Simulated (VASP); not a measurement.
# Bands of Mg₂Si along high-symmetry lines

Mg₂Si in the cubic space group Fm3̄m, with a = 6.350 Å. The bands below were computed with PBE in VASP (a plane-wave cutoff of 350 eV and 6 × 6 × 6 k-points). Dots are the computed points. Zero is the top of the valence band.

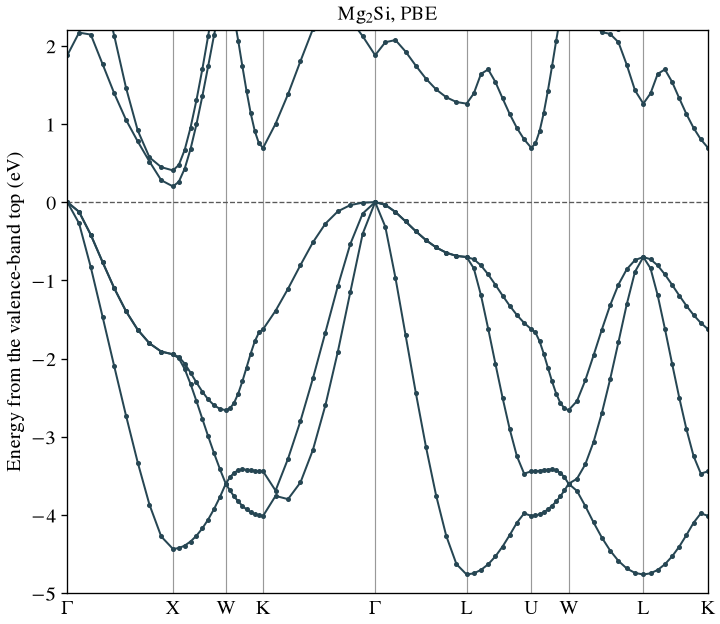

## Read from the plot

1. Where on the path does the valence band peak?
2. Where does the lowest empty state lie?
3. Is the gap on this path direct, and how large is it?

## Answers

1. At Γ.
2. At X.
3. Indirect, 0.20 eV; the smallest vertical gap is 1.88 eV.

PBE as a rule gives too small a gap, so the measured one is probably larger.

Run time: 15 s on 4 MPI ranks of Intel Xeon Platinum 8375C at 2.90GHz (Ice Lake), shared host (VASP, SCF and bands, PBE, Mg2Si, 3 atoms, k-mesh 6×6×6, cutoff 350 eV).
